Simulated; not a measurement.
Geometry relaxation, with input and output: Co$_{2}$O$_{2}$

Co$_{2}$O$_{2}$, multiplicity 5, computed with UKS PBE0-D4/def2-SVP.

The geometry: PBE0-D4/def2-SVP start. Figures and captions count atoms from 1; the log counts them from 0 in places.

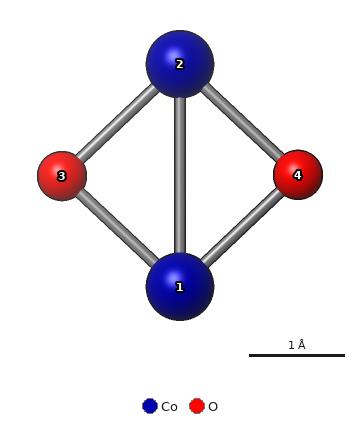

The starting structure (ball-and-stick view, seen on its broad side; atoms are numbered from 1 in the order of the input). Sticks mark near contacts.

The input:
```yaml
crystal:
  periodic: [false, false, false]
  atoms:
    - {symbol: Co, position_ang: [-0.977123, 0.237373, -0.601568]}
    - {symbol: Co, position_ang: [0.977039, -0.237513, 0.601683]}
    - {symbol: O, position_ang: [-0.304913, 0.872549, 0.839541]}
    - {symbol: O, position_ang: [0.304996, -0.872408, -0.839667]}
basis:
  gaussian: {orbitals: def2-SVP}
magnetization: {spin_polarized: true, initial_magnetization: 4}
hamiltonian: {xc: pbe0, dispersion: d4}
scf: {omitted_lower_state_checks: [starts]}
output: {orbitals: {seedname: orbitals}}
relax: {f_tol: 0.02, max_steps: 100}
```

Hardware: 4 threads of Arm Neoverse V1, 23 GiB of memory available, shared host.

Launched with:
```bash
dft run in.yaml --threads 4 --pin off --events-out ev --progress --plain --max-ram 3916MiB
```

Output:
```
Functional definition: PBE0
  name "PBE0"
  cite "Adamo & Barone, J. Chem. Phys. 110, 6158 (1999) doi:10.1063/1.478522"
  cite "Perdew, Burke & Ernzerhof, Phys. Rev. Lett. 77, 3865 (1996) doi:10.1103/PhysRevLett.77.3865"
  parent pbe
  parameter a = 0.25
  parameter kappa = 0.804
  parameter beta = 0.06672455060314922
  exchange = (1 - a)*pbe_x(kappa = kappa, mu = beta*pi^2/3) + a*exact_x
  correlation = pbe_c(beta = beta)
these checks for a lower state are left out or cut short: starts
1010 factors; integrals over basis functions are off by at most 2.3e-4 eV
mean field evaluation 1: about -79306.3729 eV, gradient 4.6e1 eV
mean field evaluation 2: about -79258.7403 eV, gradient 1.2e2 eV
mean field evaluation 4: about -79313.7005 eV, gradient 1.0e1 eV
mean field evaluation 8: about -79314.2380 eV, gradient 5.3e-1 eV
mean field evaluation 16: about -79315.9372 eV, gradient 2.8e0 eV
mean field evaluation 32: about -79316.2461 eV, gradient 1.6e-1 eV
mean field -79316.25483021 eV, -2914.8186025219 hartree, gradient 6.1e-8 eV, S^2 6.398350; 0 other end points of the search recorded, 0 dependent functions left out
the calculation of the forces begins
reference -79316.25487176 eV, -2914.8186040485 hartree; 37, 33 occupied and 53, 57 virtual orbitals, 1010 factors
WARN: the results are in doubt because the forces break the atoms' symmetry
relax step   1: F+E_penalty+E_count = -79316.33220450 eV  Δ(F+E_penalty+E_count) = +0.000e0 eV  max|allowed force component| = 2.698e0 eV/Å  Δτ_max = 0.0000 Å  (465 SCF iters, accepted)
these checks for a lower state are left out or cut short: starts, cluster_reference, orbital_swaps, neighbouring_geometries, increment
1010 factors; integrals over basis functions are off by at most 2.7e-4 eV
mean field evaluation 64: about -79316.5150 eV, gradient 4.7e-2 eV
mean field -79316.51516160 eV, -2914.8281695240 hartree, gradient 6.3e-8 eV, S^2 6.490397; 0 other end points of the search recorded, 0 dependent functions left out
the calculation of the forces begins
reference -79316.51520346 eV, -2914.8281710623 hartree; 37, 33 occupied and 53, 57 virtual orbitals, 1010 factors
relax step   2: F+E_penalty+E_count = -79316.59197794 eV  Δ(F+E_penalty+E_count) = -2.598e-1 eV  max|allowed force component| = 1.272e0 eV/Å  Δτ_max = 0.0695 Å  (315 SCF iters, accepted)
these checks for a lower state are left out or cut short: starts, cluster_reference, orbital_swaps, neighbouring_geometries, increment
1010 factors; integrals over basis functions are off by at most 2.6e-4 eV
mean field evaluation 96: about -79316.6314 eV, gradient 2.2e-5 eV
mean field -79316.63138639 eV, -2914.8324407061 hartree, gradient 4.3e-8 eV, S^2 6.598280; 0 other end points of the search recorded, 0 dependent functions left out
the calculation of the forces begins
reference -79316.63142865 eV, -2914.8324422590 hartree; 37, 33 occupied and 53, 57 virtual orbitals, 1010 factors
relax step   3: F+E_penalty+E_count = -79316.70766517 eV  Δ(F+E_penalty+E_count) = -1.157e-1 eV  max|allowed force component| = 1.996e-1 eV/Å  Δτ_max = 0.0810 Å  (353 SCF iters, accepted)
these checks for a lower state are left out or cut short: starts, cluster_reference, orbital_swaps, neighbouring_geometries, increment
1010 factors; integrals over basis functions are off by at most 2.7e-4 eV
mean field -79316.63213400 eV, -2914.8324681802 hartree, gradient 1.7e-7 eV, S^2 6.605720; 0 other end points of the search recorded, 0 dependent functions left out
the calculation of the forces begins
reference -79316.63217628 eV, -2914.8324697340 hartree; 37, 33 occupied and 53, 57 virtual orbitals, 1010 factors
relax step   4: F+E_penalty+E_count = -79316.70829136 eV  Δ(F+E_penalty+E_count) = -6.262e-4 eV  max|allowed force component| = 7.330e-2 eV/Å  Δτ_max = 0.0267 Å  (284 SCF iters, accepted)
these checks for a lower state are left out or cut short: starts, cluster_reference, orbital_swaps, neighbouring_geometries, increment
1010 factors; integrals over basis functions are off by at most 2.6e-4 eV
mean field evaluation 128: about -79316.6322 eV, gradient 3.0e-1 eV
mean field -79316.63354406 eV, -2914.8325199988 hartree, gradient 4.0e-8 eV, S^2 6.611913; 0 other end points of the search recorded, 0 dependent functions left out
the calculation of the forces begins
reference -79316.63358637 eV, -2914.8325215538 hartree; 37, 33 occupied and 53, 57 virtual orbitals, 1010 factors
relax step   5: F+E_penalty+E_count = -79316.70969676 eV  Δ(F+E_penalty+E_count) = -1.405e-3 eV  max|allowed force component| = 1.095e-1 eV/Å  Δτ_max = 0.0275 Å  (366 SCF iters, accepted)
these checks for a lower state are left out or cut short: starts, cluster_reference, orbital_swaps, neighbouring_geometries, increment
1010 factors; integrals over basis functions are off by at most 2.6e-4 eV
mean field evaluation 160: about -79316.6343 eV, gradient 1.2e-5 eV
mean field -79316.63427332 eV, -2914.8325467990 hartree, gradient 6.9e-8 eV, S^2 6.607782; 0 other end points of the search recorded, 0 dependent functions left out
the calculation of the forces begins
reference -79316.63431562 eV, -2914.8325483532 hartree; 37, 33 occupied and 53, 57 virtual orbitals, 1010 factors
relax step   6: F+E_penalty+E_count = -79316.71045958 eV  Δ(F+E_penalty+E_count) = -7.628e-4 eV  max|allowed force component| = 1.172e-2 eV/Å  Δτ_max = 0.0082 Å  (297 SCF iters, accepted)
these checks for a lower state are left out or cut short: starts, cluster_reference, orbital_swaps, neighbouring_geometries, increment
1010 factors; integrals over basis functions are off by at most 2.6e-4 eV
mean field -79316.63428210 eV, -2914.8325471216 hartree, gradient 4.8e-8 eV, S^2 6.607789; 0 other end points of the search recorded, 0 dependent functions left out
the calculation of the forces begins
reference -79316.63432440 eV, -2914.8325486758 hartree; 37, 33 occupied and 53, 57 virtual orbitals, 1010 factors
relax step   7: F+E_penalty+E_count = -79316.71046890 eV  Δ(F+E_penalty+E_count) = -9.322e-6 eV  max|allowed force component| = 4.815e-3 eV/Å  Δτ_max = 0.0007 Å  (272 SCF iters, accepted)
these checks for a lower state are left out or cut short: starts, cluster_reference, orbital_swaps, neighbouring_geometries, increment
1010 factors; integrals over basis functions are off by at most 2.6e-4 eV
mean field evaluation 192: about -79316.6343 eV, gradient 9.3e-6 eV
mean field -79316.63428341 eV, -2914.8325471695 hartree, gradient 2.9e-8 eV, S^2 6.607714; 0 other end points of the search recorded, 0 dependent functions left out
the calculation of the forces begins
reference -79316.63432570 eV, -2914.8325487237 hartree; 37, 33 occupied and 53, 57 virtual orbitals, 1010 factors
relax step   8: F+E_penalty+E_count = -79316.71047109 eV  Δ(F+E_penalty+E_count) = -2.192e-6 eV  max|allowed force component| = 1.202e-3 eV/Å  Δτ_max = 0.0002 Å  (247 SCF iters, accepted)
these checks for a lower state are left out or cut short: starts, cluster_reference, orbital_swaps, neighbouring_geometries, increment
1010 factors; integrals over basis functions are off by at most 2.6e-4 eV
mean field -79316.63428316 eV, -2914.8325471603 hartree, gradient 4.1e-8 eV, S^2 6.607680; 0 other end points of the search recorded, 0 dependent functions left out
the calculation of the forces begins
reference -79316.63432545 eV, -2914.8325487145 hartree; 37, 33 occupied and 53, 57 virtual orbitals, 1010 factors
relax step   9: F+E_penalty+E_count = -79316.71047122 eV  Δ(F+E_penalty+E_count) = -1.275e-7 eV  max|allowed force component| = 1.057e-4 eV/Å  Δτ_max = 0.0001 Å  (282 SCF iters, accepted)
```

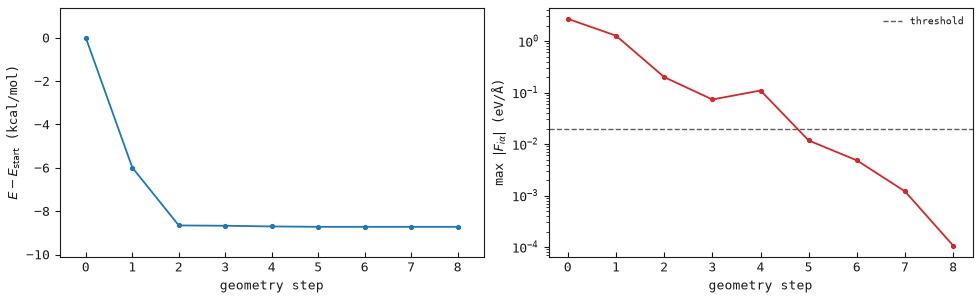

Progress of the relaxation, step by step (the first geometry is step 0 here and step 1 in the log).

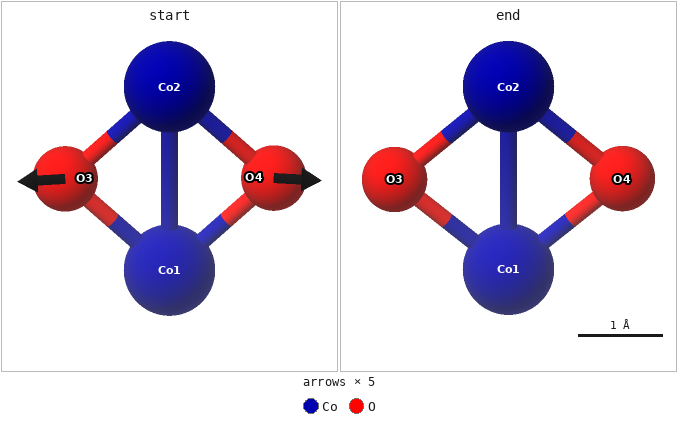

Before (left) and after (right) the relaxation, at one scale (ball-and-stick view, seen at a tilt). The black arrows give the displacements, magnified 5 times. The largest moves after the best rigid fit, 0.12 Å, are those of O3 and O4. Largest moves by element: O 0.12 Å, Co 0.01 Å. Among the contacts that change: Co2–O3 1.712 → 1.805 Å, Co1–O3 1.712 → 1.786 Å, Co1–Co2 2.344 → 2.336 Å. Among the angles that change: O3–Co1–O4 93.6° → 99.5°, Co1–O3–Co2 86.4° → 81.1°, O3–Co2–O4 93.6° → 98.2°. The energy falls by 8.72 kcal/mol in 8 geometry steps. Largest force component: 2.7 eV/Å at the start, 0.00011 eV/Å at the end. (Atoms are counted from 1 in the order of the input.)

```
these checks for a lower state are left out or cut short: starts
1010 factors; integrals over basis functions are off by at most 2.6e-4 eV
mean field -79316.63428316 eV, -2914.8325471603 hartree, gradient 4.1e-8 eV, S^2 6.607680; 0 other end points of the search recorded, 0 dependent functions left out
the calculation of the forces begins
reference -79316.63432545 eV, -2914.8325487145 hartree; 37, 33 occupied and 53, 57 virtual orbitals, 1010 factors
Total energy: -79316.71051351 eV, -2914.8353485741 hartree
Atom 0 at    -0.967599     0.235882    -0.596357 Å, force    -0.000090     0.000026     0.000033 eV/Å
Atom 1 at     0.979324    -0.238711     0.603547 Å, force     0.000033    -0.000053     0.000043 eV/Å
Atom 2 at    -0.338779     0.954348     0.913484 Å, force     0.000020    -0.000033    -0.000106 eV/Å
Atom 3 at     0.327053    -0.951518    -0.920685 Å, force     0.000038     0.000059     0.000030 eV/Å
Dipole moment:     0.094305    -0.022954     0.058087 e Å
Checks for a lower state left out: starts
```

Trajectory as extended XYZ (Å, eV, eV/Å), 9 frames, from step=1 to step=9:
```
4
Properties=species:S:1:pos:R:3:forces:R:3 step=1 energy=-79316.33220
Co   -0.9771    0.2374   -0.6016   -1.5374   0.1750  -1.0000
Co    0.9770   -0.2375    0.6017    1.9929  -0.3946   1.5450
O    -0.3049    0.8725    0.8395   -0.8927   2.4743   2.1528
O     0.3050   -0.8724   -0.8397    0.4372  -2.2546  -2.6978
4
Properties=species:S:1:pos:R:3:forces:R:3 step=2 energy=-79316.59198
Co   -0.9985    0.2007   -0.5735   -0.7000   0.0813  -0.5485
Co    0.9528   -0.2711    0.6311    0.9750  -0.2217   0.6685
O    -0.2921    0.9400    0.8432   -0.4850   1.2675   1.1519
O     0.3378   -0.8697   -0.9009    0.2100  -1.1271  -1.2718
4
Properties=species:S:1:pos:R:3:forces:R:3 step=3 energy=-79316.70766
Co   -0.9676    0.2350   -0.6026   -0.0811   0.0815   0.0601
Co    0.9801   -0.2352    0.6033    0.1120  -0.0438   0.0769
O    -0.3344    0.9460    0.9120   -0.1165   0.1563   0.0626
O     0.3219   -0.9457   -0.9127    0.0856  -0.1940  -0.1996
4
Properties=species:S:1:pos:R:3:forces:R:3 step=4 energy=-79316.70829
Co   -0.9770    0.2199   -0.5862    0.0358   0.0215  -0.0396
Co    0.9675   -0.2516    0.6147    0.0311   0.0320  -0.0276
O    -0.3274    0.9699    0.9050   -0.0119  -0.0726  -0.0061
O     0.3370   -0.9382   -0.9335   -0.0550   0.0191   0.0733
4
Properties=species:S:1:pos:R:3:forces:R:3 step=5 energy=-79316.70970
Co   -0.9640    0.2390   -0.6010    0.0216   0.0129   0.0740
Co    0.9818   -0.2336    0.6009   -0.0501  -0.0162  -0.0310
O    -0.3418    0.9528    0.9205    0.0144  -0.0666  -0.1095
O     0.3239   -0.9582   -0.9205    0.0141   0.0700   0.0665
4
Properties=species:S:1:pos:R:3:forces:R:3 step=6 energy=-79316.71046
Co   -0.9682    0.2357   -0.5961    0.0074  -0.0036  -0.0008
Co    0.9786   -0.2390    0.6035    0.0117  -0.0011   0.0066
O    -0.3382    0.9546    0.9134   -0.0080   0.0033  -0.0003
O     0.3278   -0.9513   -0.9207   -0.0111   0.0014  -0.0056
4
Properties=species:S:1:pos:R:3:forces:R:3 step=7 energy=-79316.71047
Co   -0.9677    0.2359   -0.5965    0.0034  -0.0009   0.0022
Co    0.9791   -0.2386    0.6034    0.0048  -0.0013   0.0029
O    -0.3386    0.9543    0.9137   -0.0040   0.0009  -0.0029
O     0.3272   -0.9516   -0.9206   -0.0042   0.0014  -0.0022
4
Properties=species:S:1:pos:R:3:forces:R:3 step=8 energy=-79316.71047
Co   -0.9676    0.2359   -0.5964    0.0004   0.0001   0.0009
Co    0.9793   -0.2386    0.6035    0.0006  -0.0004   0.0005
O    -0.3388    0.9543    0.9136   -0.0006  -0.0001  -0.0012
O     0.3271   -0.9516   -0.9206   -0.0004   0.0005  -0.0002
4
Properties=species:S:1:pos:R:3:forces:R:3 step=9 energy=-79316.71047
Co   -0.9676    0.2359   -0.5964   -0.0001   0.0000   0.0000
Co    0.9793   -0.2387    0.6035    0.0000  -0.0001   0.0000
O    -0.3388    0.9543    0.9135    0.0000   0.0000  -0.0001
O     0.3271   -0.9515   -0.9207    0.0000   0.0001   0.0000
```

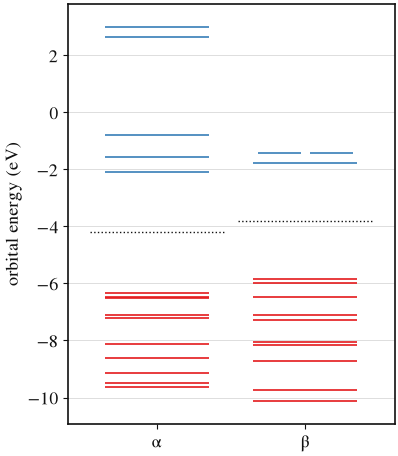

Orbital energies near the frontier for α and β spins; the dotted line parts filled from empty levels, and levels within 0.02 eV of each other stand side by side. α: highest filled −6.32 eV, lowest empty −2.10 eV, 4.22 eV apart; β: highest filled −5.84 eV, lowest empty −1.77 eV, 4.07 eV apart.

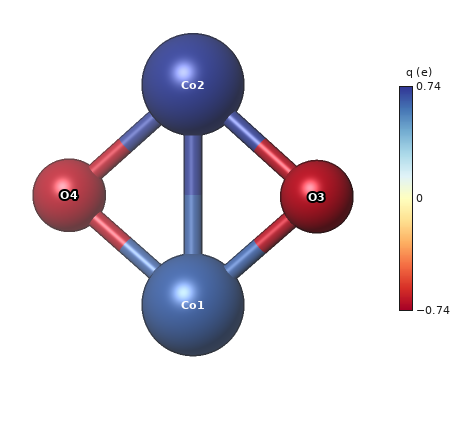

Mulliken charges, as the colour of each atom (ball-and-stick view, seen at a tilt; atoms are numbered from 1 in the order of the input; Mulliken charges depend strongly on the basis). By element: Co +0.63 to +0.71 and O −0.67 e.

Results in brief:

```json
{"quantity": "outcome", "value": "converged"}
{"quantity": "total energy", "value": "−79316.7105 eV"}
{"quantity": "mean-field energy", "value": "−79316.6343 eV"}
{"quantity": "dispersion energy", "value": "−0.0762 eV"}
{"quantity": "⟨S²⟩", "value": "6.608"}
{"quantity": "SCF solution under orbital rotations", "value": "stable"}
{"quantity": "HOMO (either spin)", "value": "−5.84 eV"}
{"quantity": "LUMO (either spin)", "value": "−2.10 eV"}
{"quantity": "largest force (length of the vector) at the end", "value": "under 0.001 eV/Å"}
{"quantity": "dipole moment", "value": "0.54 D"}
{"quantity": "wall time", "value": "2.4 min (CPU time 9.1 min)"}
{"quantity": "peak memory", "value": "0.4 GiB"}
```

⟨S²⟩ is 6.61 against 6.00 for a pure state: the solution is spin-contaminated.
